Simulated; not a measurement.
**V_F-Cd_Sc in Na3ScF6 (P2_1/c), charge −1**

Wanted: the geometry of V_F-Cd_Sc at charge −1 in Na3ScF6 (P2_1/c), and the states that it brings. We take a cell of 40 host atoms with 1 site emptied and Cd put on another atom's site.

Program: an electronic-structure code. Level of theory: plane-wave PAW DFT, r2SCAN; relaxation and single points of a defect supercell at fixed charge in a uniform background. Results are calculated unless marked as measured.

### Step 1. Set-up

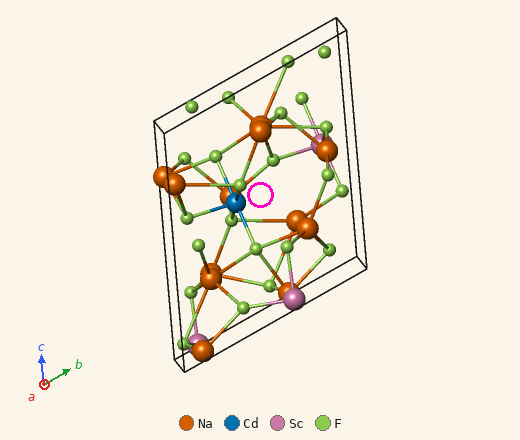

The starting structure, seen slightly off an axis (sodium orange, cadmium blue, scandium pink, fluorine green). A ring marks the centre wherever it is empty. Bonds to atoms that aren't drawn are left out.

The cell holds 39 atoms: 12 Na, 1 Cd, 3 Sc and 23 F. Its edges and angles: a = 8.012 Å, b = 8.012 Å, c = 9.673 Å, α = 67.4°, β = 112.6°, γ = 87.4°. It derives from Na3ScF6 (space group P2_1/c). Nearest the centre at fractional (0.206, 0.384, 0.472): Cd13 at 1.01 Å, F22 at 2.22 Å, F38 at 2.23 Å, F34 at 2.28 Å, F18 at 2.30 Å, Na2 at 2.67 Å, Na3 at 2.84 Å, Na5 at 2.95 Å. The cell carries charge −1.

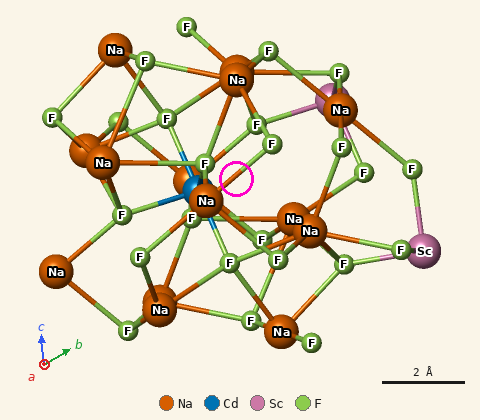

The atoms within 5 Å of the centre. A ring marks the centre wherever it is empty.

Screening for the image-charge correction: ε∞ = (2.09, 2.07, 2.08), ε0 = principal values (7.07, 7.49, 45.83), computed on the host (DFPT, PBEsol).

The cell's shortest repeat is 8.0 Å.

The run is spin-polarised, with the moment locked to 1 μB.

### Step 2. Relaxing the atoms, r2SCAN

Each atom starts 0.03 Å or so off its site in a random direction. Forces are taken at one point at (¼, ¼, ¼). The cell holds 1 electron more than the neutral one, with a uniform background that keeps it neutral on the whole. The electron count is odd, so at least one spin is unpaired; this run locks the moment at 1 μB.

The input, qm1_M1.relax/input.yaml:

```yaml
crystal:
  lattice:
    - [5.53473505, 5.79253231, -0.00044763]
    - [-5.53473505, 5.79253231, 0.00044763]
    - [-5.37331233, 0.0, 8.04277227]
  atoms:
    - { symbol: Na, position: [0.35950261, 0.08075169, 0.25957532] }
    - { symbol: Na, position: [0.85950261, 0.58075169, 0.25957532] }
    - { symbol: Na, position: [0.33075169, 0.60950261, 0.24042468] }
    - { symbol: Na, position: [0.83075169, 0.10950261, 0.24042468] }
    - { symbol: Na, position: [0.14049739, 0.41924831, 0.74042468] }
    - { symbol: Na, position: [0.64049739, 0.91924831, 0.74042468] }
    - { symbol: Na, position: [0.16924831, 0.89049739, 0.75957532] }
    - { symbol: Na, position: [0.66924831, 0.39049739, 0.75957532] }
    - { symbol: Na, position: [0.0, 0.5, 0.0] }
    - { symbol: Na, position: [0.5, 0.0, 0.0] }
    - { symbol: Na, position: [0.25, 0.75, 0.5] }
    - { symbol: Na, position: [0.75, 0.25, 0.5] }
    - { symbol: Sc, position: [0.25, 0.25, 0.5] }
    - { symbol: Sc, position: [0.75, 0.75, 0.5] }
    - { symbol: Sc, position: [0.0, 0.0, 0.0] }
    - { symbol: Sc, position: [0.5, 0.5, 0.0] }
    - { symbol: F, position: [0.01885746, 0.76754703, 0.57992639] }
    - { symbol: F, position: [0.51885746, 0.26754703, 0.57992639] }
    - { symbol: F, position: [0.01754703, 0.26885746, 0.92007361] }
    - { symbol: F, position: [0.51754703, 0.76885746, 0.92007361] }
    - { symbol: F, position: [0.48114254, 0.73245297, 0.42007361] }
    - { symbol: F, position: [0.98114254, 0.23245297, 0.42007361] }
    - { symbol: F, position: [0.48245297, 0.23114254, 0.07992639] }
    - { symbol: F, position: [0.98245297, 0.73114254, 0.07992639] }
    - { symbol: F, position: [0.16317624, 0.51611423, 0.44495226] }
    - { symbol: F, position: [0.66317624, 0.01611423, 0.44495226] }
    - { symbol: F, position: [0.26611423, 0.91317624, 0.05504774] }
    - { symbol: F, position: [0.76611423, 0.41317624, 0.05504774] }
    - { symbol: F, position: [0.33682376, 0.98388577, 0.55504774] }
    - { symbol: F, position: [0.83682376, 0.48388577, 0.55504774] }
    - { symbol: F, position: [0.23388577, 0.58682376, 0.94495226] }
    - { symbol: F, position: [0.73388577, 0.08682376, 0.94495226] }
    - { symbol: F, position: [0.41434712, 0.51783981, 0.76808684] }
    - { symbol: F, position: [0.91434712, 0.01783981, 0.76808684] }
    - { symbol: F, position: [0.26783981, 0.16434712, 0.73191316] }
    - { symbol: F, position: [0.76783981, 0.66434712, 0.73191316] }
    - { symbol: F, position: [0.08565288, 0.98216019, 0.23191316] }
    - { symbol: F, position: [0.58565288, 0.48216019, 0.23191316] }
    - { symbol: F, position: [0.23216019, 0.33565288, 0.26808684] }
    - { symbol: F, position: [0.73216019, 0.83565288, 0.26808684] }
  supercell: [1, 1, 1]
  defects: [{ vacancy: 24 }, { substitution: { at: 12, symbol: Cd } }]
total_charge: -1
basis:
  ecutwfc: 500
  xc_grid: 2
hamiltonian:
  xc: r2scan
kpoints:
  mp_grid: { grid: [1, 1, 1], shift: [0.25, 0.25, 0.25] }
magnetization:
  spin_polarized: true
  initial_magnetization: 1
  spin_locking: { lock_magnetization: hard }
scf:
  occupations: { method: fixed }
  max_iter: 100
output:
  forces: true
  charged_corrections:
    epsilon: [2.09, 2.07, 2.08]
    static_epsilon: [[8.86, 0.0, -8.14], [0.0, 7.49, 0.0], [-8.14, 0.0, 44.04]]
    defect_position: [0.20596, 0.383767, 0.472248]
relax:
  f_tol: 0.02
  max_steps: 80
  random_displacement: { amplitude: 0.03, seed: 652 }
checkpoint:
  write: "../qm1_M1.relax.run"
  compress: false
  write_wavefunctions: true
  write_every: 100000
```

Started as:

```console
dft run input.yaml --threads 2 --pin off --max-ram 3768MiB --backend cpu --events-out ev --progress --plain --runs-dir out
```

Numbers of over 12 decimals in the logs are rounded to 6 here.

The log of the run:

```text
[... repeated set-up lines and file paths are left out, and long positions are rounded to six places ...]
Warning: This run holds its total moment fixed (magnetization.spin_locking.lock_magnetization: hard) and mixes its density by anderson or broyden (scf.mixing.algorithm, typed or taken by auto). [...]
Engine: dft, x86_64-unknown-linux-gnu
Pseudopotentials: kind: paw
Pseudopotential: Na, paw, valence charge 9, recommended cutoff 500 eV (meta_gga), Na.paw
Pseudopotential: Cd, paw, valence charge 20, recommended cutoff 500 eV (meta_gga), Cd.paw
Pseudopotential: Sc, paw, valence charge 11, recommended cutoff 500 eV (meta_gga), Sc.paw
Pseudopotential: F, paw, valence charge 7, recommended cutoff 500 eV (meta_gga), F.paw
Functional definition: r2SCAN
  parameter k0 = 0.174
  parameter k1 = 0.065
  parameter a1 = 4.9479
  exchange = r2scan_x(k0 = k0, k1 = k1, a1 = a1)
  correlation = r2scan_c
Crystal: 39 atoms, lattice volume = 515.677 Å³
Basis set: ecut = 500 eV, 13079 PW (Γ), exchange–correlation on 120×120×144 points (8 copies of the dense FFT grid, shifted against one another)
Bands: 201, of which v1, the nominal top of the filled ones, is band 162 counted from 1 (161 counted from 0)
Symmetry: 1 space group operations
k-points: 1
Non-local potential: Na, projectors of the file, l = 0: 3, l = 1: 2, l = 2: 1
Non-local potential: Cd, projectors of the file, l = 0: 3, l = 1: 2, l = 2: 2, l = 3: 1
Non-local potential: Sc, projectors of the file, l = 0: 3, l = 1: 2, l = 2: 3, l = 3: 1
Non-local potential: F, projectors of the file, l = 0: 2, l = 1: 2, l = 2: 1
PAW form: soft (Blöchl's): semilocal exchange-correlation on the pseudo side does not see the compensation charge
PAW frozen core: Na, regenerated for the run's functional (the file was generated under x = pbe(κ = 0.804, μ = 0.219515), c = pbe(β = 0.066725))
PAW frozen core: Cd, regenerated for the run's functional (the file was generated under x = pbe(κ = 0.804, μ = 0.219515), c = pbe(β = 0.066725))
PAW frozen core: Sc, regenerated for the run's functional (the file was generated under x = pbe(κ = 0.804, μ = 0.219515), c = pbe(β = 0.066725))
PAW frozen core: F, regenerated for the run's functional (the file was generated under x = pbe(κ = 0.804, μ = 0.219515), c = pbe(β = 0.066725))
PAW one-centre angular grid: Na, 302 points (default); XC on 339 of its mesh's 2595 points in the sphere
PAW one-centre angular grid: Cd, 590 points (default); XC on 160 Gauss nodes
PAW one-centre angular grid: Sc, 590 points (default); XC on 160 Gauss nodes
PAW one-centre angular grid: F, 302 points (default); XC on 160 Gauss nodes
Initial density: superposition of atomic densities (chi_scale 0.1, normalization cell, long waves kept (reshape's long-wave potential 0.53 eV rms))
Starting moments: Σ|m| = 1 μB on 39 of 39 sites
Initial wavefunctions: pseudopotential atomic-orbital guess
Functional: x = r2scan, c = r2scan; τ floored in thin density (d = 2e-4 eV/Å³)
SCF iter   1: F=—  HF=-51267.601327 eV  |F-HF|=—  |Δ(HF+E_count)|=         —  Δρ=7.92e-2 (↑7.81e-2 ↓7.92e-2)  dr2=1.03e2  dr2_τ=2.06e-1  dr2_m=9.11e-2  M=1.000 μB ∫|m|=1.054 μB  β_m=1.20  ethr=3.10e-3  ⟨swp⟩=4.0  Hψ=1176  notcnv=0  defer=60
preconditioner: auto → Resta (q_TF=auto, 2.524 Å⁻¹)  ε∞=4.5  [insulator: Δε(μ)=2.019 eV  Ē_g=10.661 eV  n_scr=130 (ndim 8)  ℏωp=20.0 eV  f_vac=0.011  ε∞_Penn≈4.5]
spin=Collinear: Resta preconditioning applied to the charge; magnetization (m = ρ↑ − ρ↓) channel mixes plain (no charge-response kernel on spin).
SCF iter   2: F=—  HF=-51242.828049 eV  |F-HF|=—  |Δ(HF+E_count)|=    2.48e1  Δρ=3.73e-2 (↑3.73e-2 ↓3.67e-2)  dr2=2.95e1  dr2_τ=7.51e-1  dr2_m=7.67e-3  M=1.000 μB ∫|m|=1.076 μB  β_m=1.20  ethr=3.10e-3  ⟨swp⟩=3.5  Hψ=779  notcnv=0  defer=72  κ⁻¹=1.0e0(r=1)
SCF iter   3: F=—  HF=-51234.552404 eV  |F-HF|=—  |Δ(HF+E_count)|=    8.28e0  Δρ=1.67e-2 (↑1.63e-2 ↓1.67e-2)  dr2=8.31e0  dr2_τ=1.15e-1  dr2_m=2.66e-3  M=1.000 μB ∫|m|=1.046 μB  β_m=1.20  ethr=3.10e-3  ⟨swp⟩=2.5  Hψ=772  notcnv=0  defer=66  κ⁻¹=6.0e-2(r=2)
SCF iter   4: F=—  HF=-51232.649824 eV  |F-HF|=—  |Δ(HF+E_count)|=    1.90e0  Δρ=8.60e-3 (↑8.60e-3 ↓8.45e-3)  dr2=2.11e0  dr2_τ=3.45e-2  dr2_m=2.46e-3  M=1.000 μB ∫|m|=1.028 μB  β_m=1.20  ethr=2.57e-3  ⟨swp⟩=2.5  Hψ=662  notcnv=0  defer=65  κ⁻¹=1.4e-2(r=3)
SCF iter   5: F=—  HF=-51232.231359 eV  |F-HF|=—  |Δ(HF+E_count)|=   4.18e-1  Δρ=4.75e-3 (↑4.75e-3 ↓4.73e-3)  dr2=5.01e-1  dr2_τ=8.22e-3  dr2_m=6.84e-4  M=1.000 μB ∫|m|=1.025 μB  β_m=1.20  ethr=6.52e-4  ⟨swp⟩=3.0  Hψ=771  notcnv=0  defer=68  κ⁻¹=2.8e-3(r=4)
SCF iter   6: F=—  HF=-51232.184997 eV  |F-HF|=—  |Δ(HF+E_count)|=   4.64e-2  Δρ=2.33e-3 (↑2.21e-3 ↓2.33e-3)  dr2=9.14e-2  dr2_τ=2.24e-3  dr2_m=6.35e-4  M=1.000 μB ∫|m|=1.023 μB  β_m=1.20  ethr=1.55e-4  ⟨swp⟩=2.0  Hψ=722  notcnv=0  defer=68  κ⁻¹=8.1e-4(r=5)
SCF iter   7: F=—  HF=-51232.219097 eV  |F-HF|=—  |Δ(HF+E_count)|=   3.41e-2  Δρ=1.25e-3 (↑1.25e-3 ↓1.16e-3)  dr2=2.30e-2  dr2_τ=6.51e-4  dr2_m=1.28e-4  M=1.000 μB ∫|m|=1.022 μB  β_m=1.20  ethr=2.83e-5  ⟨swp⟩=4.0  Hψ=593  notcnv=0  defer=72  κ⁻¹=1.6e-4(r=6)
SCF iter   8: F=—  HF=-51232.229107 eV  |F-HF|=—  |Δ(HF+E_count)|=   1.00e-2  Δρ=6.49e-4 (↑5.82e-4 ↓6.49e-4)  dr2=6.59e-3  dr2_τ=1.40e-4  dr2_m=7.99e-5  M=1.000 μB ∫|m|=1.022 μB  β_m=1.20  ethr=7.14e-6  ⟨swp⟩=2.5  Hψ=669  notcnv=0  defer=74  κ⁻¹=5.7e-5(r=7)
SCF iter   9: F=—  HF=-51232.229807 eV  |F-HF|=—  |Δ(HF+E_count)|=   7.00e-4  Δρ=2.46e-4 (↑2.40e-4 ↓2.46e-4)  dr2=1.16e-3  dr2_τ=2.05e-5  dr2_m=5.95e-6  M=1.000 μB ∫|m|=1.022 μB  β_m=1.20  ethr=2.04e-6  ⟨swp⟩=2.0  Hψ=699  notcnv=0  defer=75  κ⁻¹=9.0e-6(r=8)
SCF iter  10: F=—  HF=-51232.230009 eV  |F-HF|=—  |Δ(HF+E_count)|=   2.02e-4  Δρ=1.66e-4 (↑1.66e-4 ↓1.64e-4)  dr2=4.41e-4  dr2_τ=1.20e-5  dr2_m=6.50e-7  M=1.000 μB ∫|m|=1.022 μB  β_m=1.20  ethr=3.59e-7  ⟨swp⟩=2.0  Hψ=369  notcnv=0  defer=75  κ⁻¹=9.1e-6(r=8)
SCF iter  11: F=—  HF=-51232.230274 eV  |F-HF|=—  |Δ(HF+E_count)|=   2.65e-4  Δρ=6.18e-5 (↑6.18e-5 ↓5.99e-5)  dr2=6.42e-5  dr2_τ=2.16e-6  dr2_m=2.93e-7  M=1.000 μB ∫|m|=1.022 μB  β_m=1.20  ethr=1.36e-7  ⟨swp⟩=2.0  Hψ=667  notcnv=0  defer=75  κ⁻¹=4.4e-6(r=8)
SCF iter  12: F=—  HF=-51232.230301 eV  |F-HF|=—  |Δ(HF+E_count)|=   2.76e-5  Δρ=3.32e-5 (↑3.15e-5 ↓3.32e-5)  dr2=1.92e-5  dr2_τ=5.84e-7  dr2_m=1.47e-7  M=1.000 μB ∫|m|=1.022 μB  β_m=1.20  ethr=1.99e-8  ⟨swp⟩=2.0  Hψ=665  notcnv=0  defer=75  κ⁻¹=6.7e-6(r=8)
[...]
NSCF: frozen V_eff on 1 k-points
the band table was solved once a step of the walk had ended and its energy, with any forces and stress, was formed, with the checks that follow a solve (1252 applications of the Hamiltonian). They found nothing against the state; [...]
SCF converged after 2 iterations
Stability not checked: this state was not tested for a lower state beside it, because the mixer in use, unlike msr1, does not test its closes by its own steps (another_mixer; see scf.mixing.algorithm and scf.lower_state_search)
Magnetization: 1.0000 μB (162.0000 up, 161.0000 down)
Absolute magnetization: 1.0715 μB (∫|ρ↑−ρ↓|, with the PAW one-centre terms)
Spin contamination: 0.0026 ħ² per cell (⟨S²⟩ above its minimum at these occupations)
Per-site moments (μB) at R_I (Å): [(0.000307536, 0.893333), (0.00764568, 0.926441), (0.00336488, 0.916245), [... 36 left out ...]
Free energy (F): -51234.222536 eV
Harris-Foulkes:  -51234.222536 eV  (|F-HF|=6.16e-9)
Internal energy: -51234.222536 eV  (E = F + TS)
E sigma→0 (E₀):  -51234.222536 eV
Fermi energy:    5.453476 (↑ 5.453476, ↓ 1.751369) eV
--- Per-component energies (eV) ---
  E_band       = -4748.432123
  E_kinetic    = 7566.973912
  E_local      = -34213.073406  (includes V_loc(G=0)·N_el)
  E_nonlocal   = 3332.418649
  E_hartree    = 12730.356365
  E_xc         = -2762.203761
  E_vxc        = -4052.645307  (∫ρ·V_xc dr)
  E_paw        = -14877.831369  (= ΣΔE_a)
  E_vpaw       = -3149.687605  (= ΣTr[D̂ρ^β])
  E_aug_tail   = 0.023989  (compensation charges beyond the density's cutoff)
  E_vtau       = 306.844770  (kinetic-family band-sum trace: ∫τ·v_τ [+ j·A + Jᵃ·Aᵃ] dr)
  E_ewald      = -23008.569456
  E_core_change = -2.317459  (= ΣΔE_core)
  E_smearing   = -0.000000  (= −TS)
  E_closure    = 0.000000  (closes the sum)
  E_deformation_potential = -12.607287  (in the stress; not in F)
  Σ components = -51234.222536   (vs F -51234.222536, Δ=0.00e0)
--- Forces (eV/Å), atoms counted from 1 ---
  atom   1  Na    -0.00247579    -0.00147462    -0.00117435
  atom   2  Na    -0.00210318     0.00351214    -0.00540541
  atom   3  Na    -0.00111635     0.00046061    -0.00009768
  atom   4  Na    -0.00043064     0.00273207     0.00125904
  atom   5  Na     0.00301193    -0.00161435     0.00009145
  atom   6  Na    -0.00081698     0.00036049     0.00236759
  atom   7  Na     0.00416071     0.00087612     0.00580932
  atom   8  Na     0.00038245    -0.00039865     0.00122494
  atom   9  Na    -0.00149886     0.00119252     0.00050080
  atom  10  Na    -0.00182582     0.00084617    -0.00128196
  atom  11  Na     0.00000839    -0.00200898     0.00006394
  atom  12  Na     0.00481954     0.00438283    -0.00126627
  atom  13  Cd     0.00756376    -0.00885664     0.00572991
  atom  14  Sc    -0.00139291     0.00509496    -0.00104637
  atom  15  Sc     0.00707438     0.00235844    -0.00177397
  atom  16  Sc     0.00336532    -0.00383803    -0.00422985
  atom  17  F     -0.00363000     0.00115378    -0.00154995
  atom  18  F     -0.00008923     0.00195764    -0.00156069
  atom  19  F     -0.00100448     0.00065440    -0.00140691
  atom  20  F     -0.00123283     0.00371689     0.00232170
  atom  21  F      0.00142168    -0.00024920     0.00280565
  atom  22  F     -0.00768139    -0.00696874    -0.00641897
  atom  23  F     -0.00202860     0.00123035    -0.00155326
  atom  24  F     -0.00196954     0.00371449     0.00041800
  atom  25  F     -0.00045105    -0.00332106     0.00242920
  atom  26  F      0.00131215     0.00107321     0.00054438
  atom  27  F     -0.00061771    -0.00238312    -0.00158078
  atom  28  F      0.00068117     0.00323607    -0.00121174
  atom  29  F      0.00141419    -0.00194389     0.00426440
  atom  30  F      0.00625182     0.00348007     0.00200975
  atom  31  F     -0.00226073    -0.00515509    -0.00095494
  atom  32  F     -0.00198745    -0.00162088     0.00162804
  atom  33  F     -0.00151605    -0.00158087    -0.00000535
  atom  34  F     -0.00294119     0.00076334     0.00075357
  atom  35  F     -0.00109339     0.00045557    -0.00038394
  atom  36  F     -0.00091875    -0.00203571     0.00068137
  atom  37  F     -0.00068205     0.00021721     0.00175098
  atom  38  F      0.00007222     0.00246961    -0.00279610
  atom  39  F      0.00061823     0.00055744    -0.00090065
  max |Σ_I F_I| component: 3.05e-3 eV/Å
--- Charged-cell corrections in eV (Makov–Payne, q = -1.000 e, ε = [[8.860, 0.000, -8.140], [0.000, 7.490, 0.000], [-8.140, 0.000, 44.040]]) ---
  F (periodic)     = -51234.222536  (uncorrected; the corrections below are reported, never added to it)
  E_corr1          = +0.187897  (monopole, q²α_M/2ε̄L, of the cell on which ε is isotropic)
  F Makov-Payne    = -51234.034639  (F + E_corr1; no measured alignment; for a localised charge, not one spread in a band: unchecked)
  no potential alignment in this run, which stands beside a crystal: run the host's input off dft write-host-input, and read the two finished runs by dft place-levels (neither reads a slab, a wire or a sheet, whose cell leaves a vacuum)
--- Band table (eV) ---
  k-point 0 ↑: bands = ["-99.0705", "-59.2869", "-59.2352", "-59.2287", [... 193 left out ...] "14.9270", "15.1231", "15.2244", "15.4250"]
  k-point 0 ↓: bands = ["-99.0474", "-59.2378", "-59.2254", "-59.2203", [... 193 left out ...] "14.9961", "15.2035", "15.2942", "15.4544"]
--- Relaxed structure (10 steps of the walk, 9 accepted, 0 SCFs on fresh bases) ---
  F+E_penalty+E_count = -51234.22253606 eV   max|allowed force component| = 8.886e-3 eV/Å
  atoms:
    - { symbol: Na, position: [0.354333, 0.082368, 0.274771] }
    - { symbol: Na, position: [0.848380, 0.577122, 0.242549] }
    - { symbol: Na, position: [0.333334, 0.610980, 0.230380] }
    - { symbol: Na, position: [0.827621, 0.109136, 0.232679] }
    - { symbol: Na, position: [0.143098, 0.409973, 0.750807] }
    - { symbol: Na, position: [0.624288, 0.934527, 0.722311] }
    - { symbol: Na, position: [0.138520, 0.938315, 0.694076] }
    - { symbol: Na, position: [0.673821, 0.383996, 0.768389] }
    - { symbol: Na, position: [0.002845, 0.510481, -0.006368] }
    - { symbol: Na, position: [0.498326, -0.000865, -0.000163] }
    - { symbol: Na, position: [0.252685, 0.749494, 0.500050] }
    - { symbol: Na, position: [0.743246, 0.247515, 0.497360] }
    - { symbol: Cd, position: [0.239572, 0.297059, 0.492368] }
    - { symbol: Sc, position: [0.747629, 0.740424, 0.499144] }
    - { symbol: Sc, position: [0.006067, -0.001634, 0.003180] }
    - { symbol: Sc, position: [0.497999, 0.507189, -0.005002] }
    - { symbol: F, position: [0.017847, 0.751923, 0.574128] }
    - { symbol: F, position: [0.551876, 0.250904, 0.604294] }
    - { symbol: F, position: [0.013262, 0.270511, 0.921301] }
    - { symbol: F, position: [0.553380, 0.761325, 0.936081] }
    - { symbol: F, position: [0.483153, 0.713135, 0.428102] }
    - { symbol: F, position: [0.961492, 0.205419, 0.426067] }
    - { symbol: F, position: [0.480317, 0.238778, 0.077675] }
    - { symbol: F, position: [0.996805, 0.726890, 0.091320] }
    - { symbol: F, position: [0.661222, 0.004526, 0.448297] }
    - { symbol: F, position: [0.278227, 0.919247, 0.079231] }
    - { symbol: F, position: [0.765573, 0.415748, 0.050477] }
    - { symbol: F, position: [0.329845, 0.985143, 0.550485] }
    - { symbol: F, position: [0.840085, 0.475546, 0.558490] }
    - { symbol: F, position: [0.234025, 0.615504, 0.928012] }
    - { symbol: F, position: [0.746152, 0.083767, 0.965659] }
    - { symbol: F, position: [0.414124, 0.521140, 0.764873] }
    - { symbol: F, position: [0.918436, 0.005380, 0.776498] }
    - { symbol: F, position: [0.263691, 0.154775, 0.757349] }
    - { symbol: F, position: [0.768656, 0.662747, 0.731151] }
    - { symbol: F, position: [0.084528, 0.974215, 0.237113] }
    - { symbol: F, position: [0.584707, 0.483669, 0.228628] }
    - { symbol: F, position: [0.237691, 0.352492, 0.240253] }
    - { symbol: F, position: [0.727823, 0.826890, 0.267271] }
```

Elapsed: 1.8 min, on 2 threads of AMD EPYC 9R45, shared host; peak memory 2 GiB.

(Part 1 of 2 ends here.)

[Logs are printed without paths, hosts, clocks, repeated set-up lines and the standing remarks that a program may print on its own settings, such as how far it seeks lower states.]

[Hosts, paths, dates, database ids (printed as entryN), source tags and the programs' standing remarks are cut or masked in the printed files.]

[A defect's name tells the site on which it was built; relaxed atoms can leave that site.]

[For some hosts the program warned that the k-mesh of the response run may be too coarse for force constants and the static dielectric constant; such warnings are not shown here.]
